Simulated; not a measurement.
# A sum rule for NaF

Villiaumite (NaF), space group Fm3̄m (No. 225); a = 4.640 Å. The program computed the response with PBE, for independent particles, on a mesh of 8 × 8 × 8 k-points, with Gaussian lines of 0.47 eV full width.

By the Kramers–Kronig relation, ε₂ at all energies fixes ε₁ at zero, which with the ions held still is ε∞.

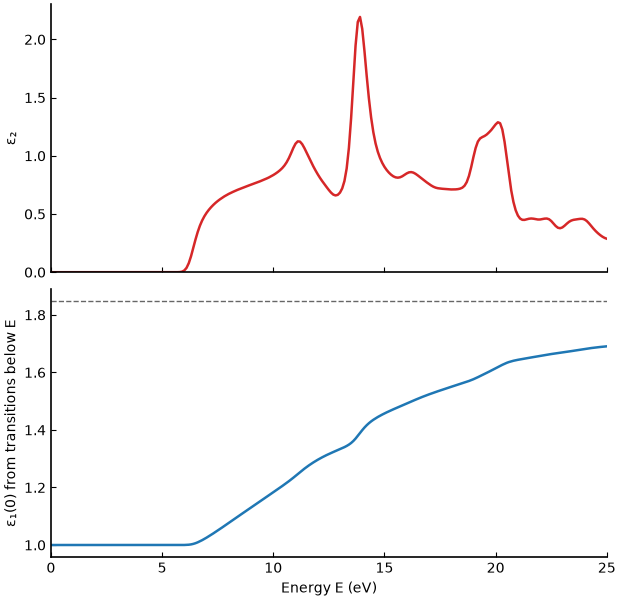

The lower curve adds up the transitions by ε₁(0) = 1 + (2/π) ∫ ε₂(E)/E dE, from zero to the energy on the axis. The dashed line marks where the run's own curve of ε₁ starts, 1.85. Transitions to still higher bands, which that curve lacks, take ε∞ to 1.91. Half of what exceeds 1 is reached at 14.3 eV; transitions above 20 eV add 0.30. The integral ends at 1.69; the missing 0.16 belongs to transitions beyond the plot. Weighted with E instead of 1/E, the same integral counts electrons: up to 25 eV it comes to 2.6 electrons for each NaF.

Without local fields ε∞ as a rule comes out larger than with them. No excitons are included, and in a crystal with so wide a gap they dominate the measured onset. PBE as a rule gives too small a gap, and with it too large a dielectric constant.

Cost of the run (SCF and optical response, PBE, NaF, 2 atoms, k-mesh 8×8×8, cutoff 420 eV, dense mesh 8×8×8): 0.79 s of wall time on 16 threads of Arm Neoverse V2, shared host.
